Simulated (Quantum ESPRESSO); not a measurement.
# RuP₂: electron bands

RuP₂ (space group Pnnm, No. 58), a = 5.117 Å, b = 5.891 Å and c = 2.871 Å. The plot shows bands computed with LDA in Quantum ESPRESSO (a plane-wave cutoff of 1088 eV). Dots are the computed points. Zero is the top of the valence band.

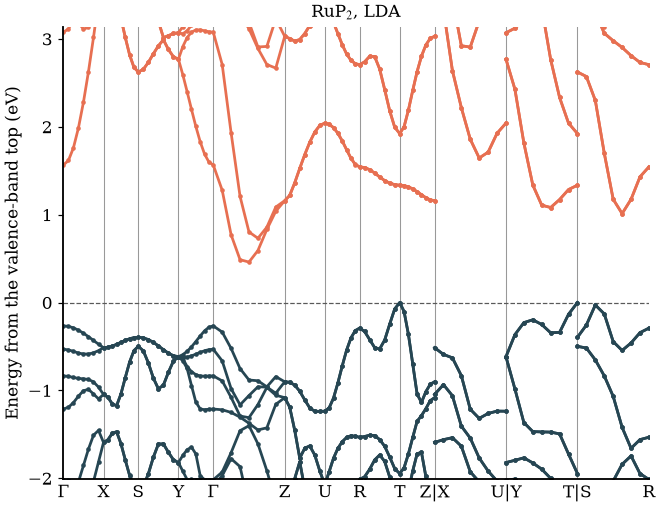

**Where on the path is the highest filled state?** At T.

**Where is the bottom of the conduction band?** Between Z and Γ (about 50 % of the way from Z).

**Is the gap on this path direct, and how large is it?** Indirect, 0.46 eV; the smallest vertical gap is 1.24 eV.

Gaps from LDA tend to fall short of measured ones, often by a third or more. Spin–orbit coupling isn't included.

Wall times in the study that this comes from, which may hold more runs than are used here (Quantum ESPRESSO's pw.x, LDA, P2Ru, 6 atoms, cutoff 80 Ry), all on 16 MPI ranks of Arm Neoverse V1, shared host:

| run | k-mesh | wall time |
| --- | --- | --- |
| SCF | 4×4×8 | 17 s |
| bands at fixed density | – | 11 s |

Each time is that of one step. Some steps read the files of earlier runs, which need not all be listed here.

[This study's Quantum ESPRESSO runs used version 7.5.]
